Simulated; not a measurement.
# Charge state +1 of V_N in AlN (F-43m)

Wanted: the geometry of V_N at charge +1 in AlN (F-43m), and the states that it brings. We take a cell of 54 host atoms with 1 N taken out.

Method: plane-wave PAW DFT, r2SCAN and PBEsol; relaxation and single points of a defect supercell at fixed charge in a uniform background.

## 1. Starting point

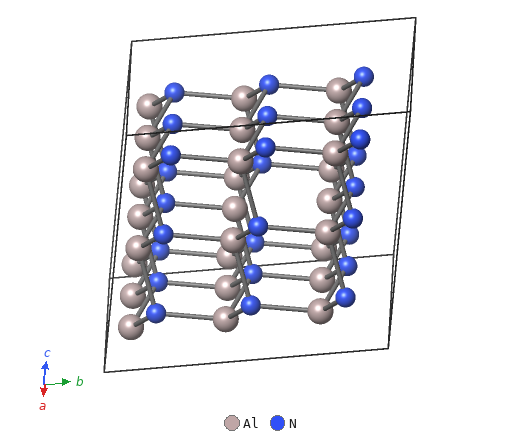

The starting structure, seen slightly off an axis (aluminium light grey, nitrogen blue).

The cell holds 53 atoms: 27 Al and 26 N. Its edges and angles: a = 9.269 Å, b = 9.269 Å, c = 9.269 Å, α = 60.0°, β = 60.0°, γ = 60.0°. It derives from AlN (space group F-43m). Nearest the centre at fractional (0.417, 0.417, 0.417): Al28 at 1.89 Å, Al32 at 1.89 Å, Al44 at 1.89 Å, Al27 at 1.89 Å, N24 at 3.09 Å, N29 at 3.09 Å, N31 at 3.09 Å, N12 at 3.09 Å. The cell carries charge +1.

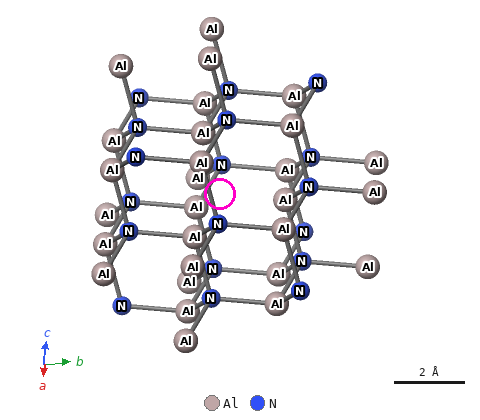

The atoms within 5 Å of the centre. A ring marks the centre wherever it is empty.

Coordinates:

```xyz
53
Lattice="0.0000 6.5542 6.5542 6.5542 0.0000 6.5542 6.5542 6.5542 0.0000" Properties=species:S:1:pos:R:3 pbc="T T T"
Al    0.0000    0.0000    0.0000
N     1.0924    1.0924    1.0924
Al    2.1847    2.1847    0.0000
N     3.2771    3.2771    1.0924
Al    4.3695    4.3695    0.0000
N     5.4618    5.4618    1.0924
Al    2.1847    0.0000    2.1847
N     3.2771    1.0924    3.2771
Al    4.3695    2.1847    2.1847
N     5.4618    3.2771    3.2771
Al    6.5542    4.3695    2.1847
N     7.6466    5.4618    3.2771
Al    4.3695    0.0000    4.3695
N     5.4618    1.0924    5.4618
Al    6.5542    2.1847    4.3695
N     7.6466    3.2771    5.4618
Al    8.7389    4.3695    4.3695
N     9.8313    5.4618    5.4618
Al    0.0000    2.1847    2.1847
N     1.0924    3.2771    3.2771
Al    2.1847    4.3695    2.1847
N     3.2771    5.4618    3.2771
Al    4.3695    6.5542    2.1847
N     5.4618    7.6466    3.2771
Al    2.1847    2.1847    4.3695
N     3.2771    3.2771    5.4618
Al    4.3695    4.3695    4.3695
Al    6.5542    6.5542    4.3695
N     7.6466    7.6466    5.4618
Al    4.3695    2.1847    6.5542
N     5.4618    3.2771    7.6466
Al    6.5542    4.3695    6.5542
N     7.6466    5.4618    7.6466
Al    8.7389    6.5542    6.5542
N     9.8313    7.6466    7.6466
Al    0.0000    4.3695    4.3695
N     1.0924    5.4618    5.4618
Al    2.1847    6.5542    4.3695
N     3.2771    7.6466    5.4618
Al    4.3695    8.7389    4.3695
N     5.4618    9.8313    5.4618
Al    2.1847    4.3695    6.5542
N     3.2771    5.4618    7.6466
Al    4.3695    6.5542    6.5542
N     5.4618    7.6466    7.6466
Al    6.5542    8.7389    6.5542
N     7.6466    9.8313    7.6466
Al    4.3695    4.3695    8.7389
N     5.4618    5.4618    9.8313
Al    6.5542    6.5542    8.7389
N     7.6466    7.6466    9.8313
Al    8.7389    8.7389    8.7389
N     9.8313    9.8313    9.8313
```

Screening for the image-charge correction: ε∞ = 4.64, ε0 = 8.51, computed on the host (DFPT, PBEsol, on the r2SCAN cell), and a cell off the functional's own equilibrium shifts the ionic part.

The cell's shortest repeat is 9.3 Å.

## 2. Relaxing the atoms, r2SCAN

Random displacements of about 0.05 Å break the site symmetry at the start, so that the relaxation can reach a distorted minimum if there is one. Forces are taken at one point at (¼, ¼, ¼). The cell holds 1 electron fewer than the neutral one, with a uniform background that keeps it neutral on the whole.

qp1.relax/input.yaml

```yaml
crystal:
  lattice:
    - [0.0, 2.18472995, 2.18472995]
    - [2.18472995, 0.0, 2.18472995]
    - [2.18472995, 2.18472995, 0.0]
  atoms:
    - { symbol: Al, position: [0.0, 0.0, 0.0] }
    - { symbol: "N", position: [0.25, 0.25, 0.25] }
  supercell: [3, 3, 3]
  defects: [{ vacancy: 27 }]
total_charge: 1
basis:
  ecutwfc: 500
  xc_grid: 2
hamiltonian:
  xc: r2scan
  pseudopotentials: { kind: paw, paw: { folder: soft_1 } }
kpoints:
  mp_grid: { grid: [1, 1, 1], shift: [0.25, 0.25, 0.25] }
scf:
  occupations: { method: fixed }
  max_iter: 80
output:
  forces: true
  charged_corrections: { epsilon: 4.64, static_epsilon: 8.51 }
relax:
  f_tol: 0.02
  max_steps: 80
  random_displacement: { amplitude: 0.05, seed: 1737 }
checkpoint:
  write: "../qp1.relax.run"
  compress: false
  write_wavefunctions: true
  write_every: 100000
```

Run with:

```console
$ dft run input.yaml --threads 4 --pin off --max-ram 7536MiB --backend cpu --events-out ev --progress --plain --runs-dir out
```

Numbers of over 12 decimals in the logs are rounded to 6 here.

What it wrote:

```text
[... repeated set-up lines and file paths are left out, and long positions are rounded to six places ...]
Engine: dft, x86_64-unknown-linux-gnu
Pseudopotentials: kind: paw
Pseudopotential: Al, paw, valence charge 3, recommended cutoff 500 eV (meta_gga), soft_1/Al.paw
Pseudopotential: N, paw, valence charge 5, recommended cutoff 500 eV (meta_gga), soft_1/N.paw
Functional definition: r2SCAN
  parameter k0 = 0.174
  parameter k1 = 0.065
  parameter a1 = 4.9479
  exchange = r2scan_x(k0 = k0, k1 = k1, a1 = a1)
  correlation = r2scan_c
Crystal: 53 atoms, lattice volume = 563.102 Å³
Basis set: ecut = 500 eV, 14331 PW (Γ), exchange–correlation on 144×144×144 points (8 copies of the dense FFT grid, shifted against one another)
Bands: 158, of which v1, the nominal top of the filled ones, is band 105 counted from 1 (104 counted from 0)
Symmetry: 1 space group operations
k-points: 1
Non-local potential: Al, projectors of the file, l = 0: 2, l = 1: 2, l = 2: 1
Non-local potential: N, projectors of the file, l = 0: 2, l = 1: 2, l = 2: 1
PAW form: soft (Blöchl's): semilocal exchange-correlation on the pseudo side does not see the compensation charge
PAW frozen core: Al, regenerated for the run's functional (the file was generated under x = pbe(κ = 0.804, μ = 0.219515), c = pbe(β = 0.066725))
PAW frozen core: N, regenerated for the run's functional (the file was generated under x = pbe(κ = 0.804, μ = 0.219515), c = pbe(β = 0.066725))
PAW one-centre angular grid: Al, 302 points (default); XC on 160 Gauss nodes
PAW one-centre angular grid: N, 302 points (default); XC on 160 Gauss nodes
Initial density: superposition of atomic densities (chi_scale 0.1, normalization cell, long waves kept (reshape's long-wave potential 0.18 eV rms))
Initial wavefunctions: pseudopotential atomic-orbital guess
Functional: x = r2scan, c = r2scan; τ floored in thin density (d = 2e-4 eV/Å³)
SCF iter   1: F=—  HF=-24715.026825 eV  |F-HF|=—  |Δ(HF+E_count)|=         —  Δρ=1.39e-1  dr2=1.37e2  dr2_τ=1.50e1  ethr=3.10e-3  ⟨swp⟩=5.0  Hψ=512  notcnv=0  defer=49
preconditioner: auto → Resta (q_TF=auto, 2.315 Å⁻¹)  ε∞=3.2  [insulator: Δε(μ)=3.894 eV  Ē_g=15.126 eV  n_scr=112 (ndim 8)  ℏωp=22.7 eV  f_vac=0.000  ε∞_Penn≈3.2]
SCF iter   2: F=—  HF=-24680.949090 eV  |F-HF|=—  |Δ(HF+E_count)|=    3.41e1  Δρ=4.74e-2  dr2=8.49e0  dr2_τ=3.09e0  ethr=3.10e-3  ⟨swp⟩=3.0  Hψ=324  notcnv=0  defer=48
SCF iter   3: F=—  HF=-24683.405116 eV  |F-HF|=—  |Δ(HF+E_count)|=    2.46e0  Δρ=2.46e-2  dr2=2.17e0  dr2_τ=1.15e-1  ethr=3.10e-3  ⟨swp⟩=3.0  Hψ=228  notcnv=0  defer=50
SCF iter   4: F=—  HF=-24683.698809 eV  |F-HF|=—  |Δ(HF+E_count)|=   2.94e-1  Δρ=2.52e-3  dr2=3.07e-2  dr2_τ=4.22e-3  ethr=1.04e-3  ⟨swp⟩=3.0  Hψ=218  notcnv=0  defer=50
SCF iter   5: F=—  HF=-24683.699013 eV  |F-HF|=—  |Δ(HF+E_count)|=   2.04e-4  Δρ=1.12e-3  dr2=6.61e-3  dr2_τ=1.10e-3  ethr=1.46e-5  ⟨swp⟩=2.0  Hψ=218  notcnv=0  defer=51
SCF iter   6: F=—  HF=-24683.698295 eV  |F-HF|=—  |Δ(HF+E_count)|=   7.18e-4  Δρ=2.38e-4  dr2=3.82e-4  dr2_τ=1.73e-5  ethr=3.15e-6  ⟨swp⟩=3.0  Hψ=265  notcnv=0  defer=51
SCF iter   7: F=—  HF=-24683.698404 eV  |F-HF|=—  |Δ(HF+E_count)|=   1.10e-4  Δρ=6.83e-5  dr2=2.43e-5  dr2_τ=3.07e-6  ethr=1.82e-7  ⟨swp⟩=2.0  Hψ=218  notcnv=0  defer=51
SCF iter   8: F=-24683.698402 eV  HF=-24683.698404 eV  |F-HF|=2.11e-6  |Δ(HF+E_count)|=   1.93e-7  Δρ=2.90e-5  dr2=4.71e-6  dr2_τ=5.86e-7  ethr=4.76e-9  ⟨swp⟩=4.0  Hψ=412  notcnv=0
SCF 1 converged in 8 iterations: F = -24683.698402 eV  dr2 = 4.71e-6
  greatest PAW one-centre occupation: 0.802 electrons in one spin orbital (limit 2), on the N atom at site 38 (counted from 0), in its partial waves of l = 0
relax step   1: F+E_penalty+E_count = -24683.69840234 eV  Δ(F+E_penalty+E_count) = +0.000e0 eV  max|allowed force component| = 1.832e0 eV/Å  Δτ_max = 0.0000 Å  (8 SCF iters, dr2 threshold 1.00e-5 eV, accepted)
[... the SCF cycles and remarks between the steps are left out from here to the last step ...]
relax step   2: F+E_penalty+E_count = -24684.91922692 eV  Δ(F+E_penalty+E_count) = -1.221e0 eV  max|allowed force component| = 1.105e0 eV/Å  Δτ_max = 0.1045 Å  (6 SCF iters, dr2 threshold 1.00e-4 eV, accepted)
relax step   3: F+E_penalty+E_count = -24685.34043804 eV  Δ(F+E_penalty+E_count) = -4.212e-1 eV  max|allowed force component| = 9.935e-2 eV/Å  Δτ_max = 0.0451 Å  (5 SCF iters, dr2 threshold 7.63e-5 eV, accepted)
relax step   4: F+E_penalty+E_count = -24685.34234493 eV  Δ(F+E_penalty+E_count) = -1.907e-3 eV  max|allowed force component| = 3.771e-2 eV/Å  Δτ_max = 0.0137 Å  (5 SCF iters, dr2 threshold 6.17e-7 eV, accepted)
relax step   5: F+E_penalty+E_count = -24685.34177829 eV  Δ(F+E_penalty+E_count) = +5.666e-4 eV  max|allowed force component| = 4.264e-2 eV/Å  Δτ_max = 0.0035 Å  (6 SCF iters, rejected (line search))
SCF iter   1: F=—  HF=-24685.343351 eV  |F-HF|=—  |Δ(HF+E_count)|=         —  Δρ=2.67e-4  dr2=4.30e-4  dr2_τ=1.15e-3  ethr=2.11e-6  ⟨swp⟩=4.0  Hψ=314  notcnv=0  defer=50
SCF iter   2: F=—  HF=-24685.343243 eV  |F-HF|=—  |Δ(HF+E_count)|=   1.08e-4  Δρ=1.45e-4  dr2=1.30e-4  dr2_τ=1.34e-6  ethr=2.05e-7  ⟨swp⟩=1.0  Hψ=166  notcnv=0  defer=47
SCF iter   3: F=—  HF=-24685.343208 eV  |F-HF|=—  |Δ(HF+E_count)|=   3.52e-5  Δρ=2.68e-5  dr2=2.54e-6  dr2_τ=3.67e-7  ethr=6.18e-8  ⟨swp⟩=2.0  Hψ=201  notcnv=0  defer=47
SCF iter   4: F=—  HF=-24685.342980 eV  |F-HF|=—  |Δ(HF+E_count)|=   2.28e-4  Δρ=1.09e-5  dr2=6.11e-7  dr2_τ=9.44e-8  ethr=1.21e-9  ⟨swp⟩=2.0  Hψ=215  notcnv=0  defer=47
SCF iter   5: F=-24685.342980 eV  HF=-24685.342980 eV  |F-HF|=1.13e-8  |Δ(HF+E_count)|=   5.37e-8  Δρ=2.75e-6  dr2=4.98e-8  dr2_τ=4.34e-9  ethr=4.76e-11  ⟨swp⟩=2.0  Hψ=481  notcnv=0
SCF 6 converged in 5 iterations: F = -24685.342980 eV  dr2 = 4.98e-8
relax step   6: F+E_penalty+E_count = -24685.34298028 eV  Δ(F+E_penalty+E_count) = -6.353e-4 eV  max|allowed force component| = 4.591e-3 eV/Å  Δτ_max = 0.0017 Å  (5 SCF iters, accepted)
NSCF: frozen V_eff on 1 k-points
the band table was solved once a step of the walk had ended and its energy, with any forces and stress, was formed, with the checks that follow a solve (944 applications of the Hamiltonian). They found nothing against the state; [...]
iter 1 solved again at ethr=2.38e-11 eV; its pass at ethr=3.10e-3 eV (dr2=4.99e-8 eV) is discarded
SCF iter   1: F=—  HF=-24685.342980 eV  |F-HF|=—  |Δ(HF+E_count)|=         —  Δρ=2.75e-6  dr2=4.99e-8  dr2_τ=4.35e-9  ethr=2.38e-11  ⟨swp⟩=1.0  Hψ=440  notcnv=0
SCF iter   2: F=-24685.342980 eV  HF=-24685.342980 eV  |F-HF|=2.61e-9  |Δ(HF+E_count)|=   3.54e-9  Δρ=1.38e-6  dr2=1.33e-8  dr2_τ=5.20e-10  ethr=2.38e-11  ⟨swp⟩=3.0  Hψ=366  notcnv=0
SCF 7 converged in 2 iterations: F = -24685.342980 eV  dr2 = 1.33e-8
NSCF: frozen V_eff on 1 k-points
the band table was solved once a step of the walk had ended and its energy, with any forces and stress, was formed, with the checks that follow a solve (636 applications of the Hamiltonian). They found nothing against the state; [...]
SCF converged after 2 iterations
Free energy (F): -24685.342980 eV
Harris-Foulkes:  -24685.342980 eV  (|F-HF|=2.61e-9)
Internal energy: -24685.342980 eV  (E = F + TS)
E sigma→0 (E₀):  -24685.342980 eV
Fermi energy:    6.918378 eV
--- Per-component energies (eV) ---
  E_band       = 286.109159
  E_kinetic    = 4112.795540
  E_local      = -5728.091575  (includes V_loc(G=0)·N_el)
  E_nonlocal   = 1139.459785
  E_hartree    = 2159.775332
  E_xc         = -2526.921894
  E_vxc        = -3079.439957  (∫ρ·V_xc dr)
  E_paw        = -16203.492040  (= ΣΔE_a)
  E_vpaw       = -641.989469  (= ΣTr[D̂ρ^β])
  E_aug_tail   = -0.000228  (compensation charges beyond the density's cutoff)
  E_vtau       = 163.824372  (kinetic-family band-sum trace: ∫τ·v_τ [+ j·A + Jᵃ·Aᵃ] dr)
  E_ewald      = -7636.476298
  E_core_change = -2.391603  (= ΣΔE_core)
  E_smearing   = -0.000000  (= −TS)
  E_closure    = 0.000000  (closes the sum)
  E_deformation_potential = 17.003305  (in the stress; not in F)
  Σ components = -24685.342980   (vs F -24685.342980, Δ=0.00e0)
--- Forces (eV/Å), atoms counted from 1 ---
  atom   1  Al     0.00142710     0.00280069     0.00139375
  atom   2  N     -0.00144305    -0.00021225    -0.00052334
  [... 9 atoms left out ...]
  atom  12  N     -0.00151356     0.00042791    -0.00002642
  [... 3 atoms left out ...]
  atom  16  N     -0.00180489     0.00126603     0.00106596
  [... 10 atoms left out ...]
  atom  27  Al     0.00222766     0.00426027     0.00207711
  atom  28  Al     0.00074229    -0.00223940    -0.00271962
  atom  29  N     -0.00161321    -0.00055851     0.00108414
  [... 1 atom left out ...]
  atom  31  N     -0.00146545     0.00147465     0.00037921
  atom  32  Al     0.00126477    -0.00335554    -0.00311381
  atom  33  N     -0.00138107    -0.00046266     0.00276747
  [... 10 atoms left out ...]
  atom  44  Al    -0.00131753     0.00136481     0.00105568
  atom  45  N     -0.00200223     0.00025781     0.00046514
  [... 8 atoms left out ...]
  max |Σ_I F_I| component: 6.10e-3 eV/Å
--- Charged-cell corrections in eV (Makov–Payne, q = +1.000 e, ε = 8.510) ---
  F (periodic)     = -24685.342980  (uncorrected; the corrections below are reported, never added to it)
  E_corr1          = +0.295917  (monopole, q²α_M/2εL)
  F Makov-Payne    = -24685.047064  (F + E_corr1; no measured alignment; for a localised charge, not one spread in a band: unchecked)
  no potential alignment in this run, which stands beside a crystal: run the host's input off dft write-host-input, and read the two finished runs by dft place-levels (neither reads a slab, a wire or a sheet, whose cell leaves a vacuum)
--- Band table (eV) ---
  k-point 0: bands = ["-8.9875", "-8.2712", "-7.9093", "-7.9093", [... 150 left out ...] "17.7178", "17.7178", "18.1949", "18.1953"]
--- Relaxed structure (6 steps of the walk, 5 accepted, 0 SCFs on fresh bases) ---
  F+E_penalty+E_count = -24685.34298028 eV   max|allowed force component| = 4.591e-3 eV/Å
  atoms:
    - { symbol: Al, position: [-0.000258, -0.000184, -9.401680995645996e-5] }
    - { symbol: N, position: [0.083455, 0.083563, 0.083646] }
    [... 9 atoms left out ...]
    - { symbol: N, position: [0.083568, 0.417384, 0.749165] }
    [... 3 atoms left out ...]
    - { symbol: N, position: [0.083554, 0.749067, 0.417466] }
    [... 10 atoms left out ...]
    - { symbol: Al, position: [0.330230, 0.330285, 0.330383] }
    - { symbol: Al, position: [0.330555, 0.330586, 0.675471] }
    - { symbol: N, position: [0.417108, 0.417188, 0.749493] }
    [... 1 atom left out ...]
    - { symbol: N, position: [0.417293, 0.749070, 0.083704] }
    - { symbol: Al, position: [0.330552, 0.675364, 0.330670] }
    - { symbol: N, position: [0.417093, 0.749383, 0.417282] }
    [... 10 atoms left out ...]
    - { symbol: Al, position: [0.675221, 0.330633, 0.330715] }
    - { symbol: N, position: [0.749274, 0.417206, 0.417289] }
    [... 8 atoms left out ...]
```

Run time: 66 s. Hardware: 4 threads of Intel Xeon Platinum 8259CL at 2.50GHz (Skylake/Cascade Lake), shared host; peak memory 1.2 GiB.

Relaxation path:

```
step  energy less that of the first step (eV)  largest force component (eV/Å)
   1                                   0.0000                          1.8316
   2                                  -1.2208                          1.1048
   3                                  -1.6420                          0.0993
   4                                  -1.6439                          0.0377
   5                                  -1.6434                          0.0426
   6                                  -1.6446                          0.0046
```

Relaxation step 5 was tried and not accepted.

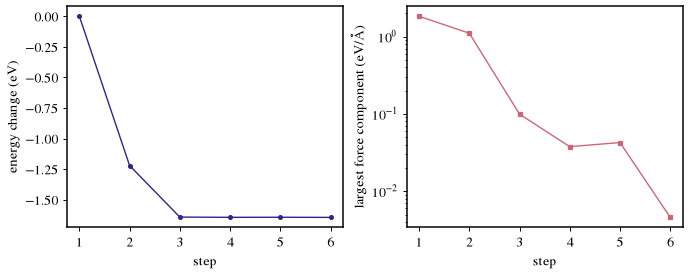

Energy and largest force along the relaxation.

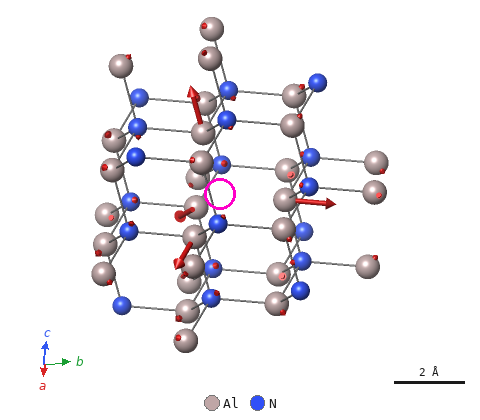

Displacements in the relaxation from the typed sites near the centre, exaggerated, the mean shift taken out; the longest in the cell stands for 0.07 Å. A ring marks the centre wherever it is empty.

The atoms that moved most (Å, from the sites as typed, ahead of the random displacement, the mean shift of all atoms taken out):

| atom | dx | dy | dz | length |
| --- | --- | --- | --- | --- |
| Al27 | -0.041 | -0.041 | -0.041 | 0.071 |
| Al28 | 0.038 | 0.038 | -0.037 | 0.065 |
| Al32 | 0.038 | -0.037 | 0.038 | 0.065 |
| Al44 | -0.037 | 0.037 | 0.037 | 0.064 |
| Al30 | -0.002 | -0.012 | -0.003 | 0.012 |
| Al38 | -0.011 | -0.003 | -0.001 | 0.012 |
| Al15 | -0.003 | -0.011 | -0.001 | 0.012 |
| Al42 | -0.011 | -0.001 | -0.003 | 0.012 |

The largest force component ends at 0.0046 eV/Å, within the tolerance of 0.02 eV/Å. The energy fell by 1.64 eV, counted from the randomly displaced start.

Neighbours of the ideal centre at the end:

| atom | distance (Å) |
| --- | --- |
| Al44 | 1.957 |
| Al32 | 1.958 |
| Al28 | 1.959 |
| Al27 | 1.961 |
| N26 | 3.080 |
| N10 | 3.080 |
| N22 | 3.080 |
| N43 | 3.083 |
| N39 | 3.083 |
| N31 | 3.084 |
| N16 | 3.084 |
| N24 | 3.084 |
| N12 | 3.085 |
| N45 | 3.088 |
| N33 | 3.089 |
| N29 | 3.089 |

[end of part 1 of 2]

[Logs are printed without paths, hosts, clocks, repeated set-up lines and the standing remarks that a program may print on its own settings, such as how far it seeks lower states.]

[Hosts, paths, dates, database ids (printed as entryN), source tags and the programs' standing remarks are cut or masked in the printed files.]

[A defect's name tells the site on which it was built; relaxed atoms can leave that site.]

[For some hosts the program warned that the k-mesh of the response run may be too coarse for force constants and the static dielectric constant; such warnings are not shown here.]
